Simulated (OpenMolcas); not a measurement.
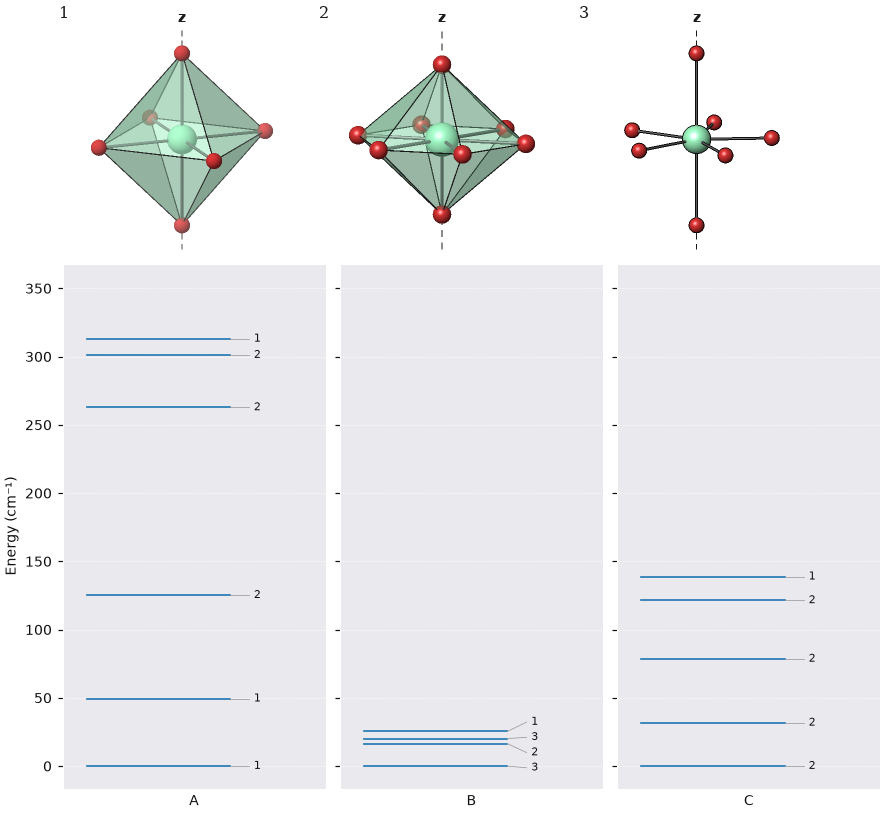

Pm³⁺ (4f⁴) among point charges in three arrangements (top) and its lowest levels in each (bottom, numbers are degeneracies). Level of the calculation: state-averaged CASSCF, active space 4 electrons in the shell 4f, basis ANO-RCC-VDZP, DKH2 scalar Hamiltonian, spin-orbit coupling by RASSI with atomic mean-field integrals (OpenMolcas).

(1) 6 point charges of −0.5 e at 2.98 Å, arranged as: octahedron (Oh)
(2) 8 point charges of −2 e at 2.55 Å, arranged as: hexagonal bipyramid (D6h), axial distortion 0.87
(3) 7 point charges of −0.5 e at 2.57 Å, arranged as: pentagonal bipyramid (D5h), axial distortion 1.17

Q: Match the level schemes to the arrangements.

A: A is (2). The ground level is non-degenerate, 98 % from states of spin multiplicity 5, effective J = 4.00, with |mJ| = 3 the largest share (100 %). The next level lies at 49 cm⁻¹. B is (1). The ground level is T₂, 3-fold degenerate, 98 % from states of spin multiplicity 5, effective J = 4.00, with |mJ| = 3 the largest share (58 %). The next level lies at 16 cm⁻¹ (E). C is (3). The ground level is doubly degenerate, 98 % from states of spin multiplicity 5, effective J = 4.00, with |mJ| = 4 the largest share (100 %). Its principal g values are 0.00, 0.00 and 4.80, easy-axis. The next level lies at 32 cm⁻¹.

Caveat: high states of lower spin left out of the spin-orbit mixing; point charges have no covalency; spin-free states above about 39,000 cm⁻¹ are left out of the spin-orbit step.

Cost: 3 timed runs behind this took 54 to 77 s of wall time each, on one thread of Arm Neoverse V1 or Arm Neoverse V2. Launch command: `OMP_NUM_THREADS=1 MOLCAS_MEM=2252 MOLCAS_PROJECT=a pymolcas a.inp > a.log`. The hosts were shared, so the times are rough.
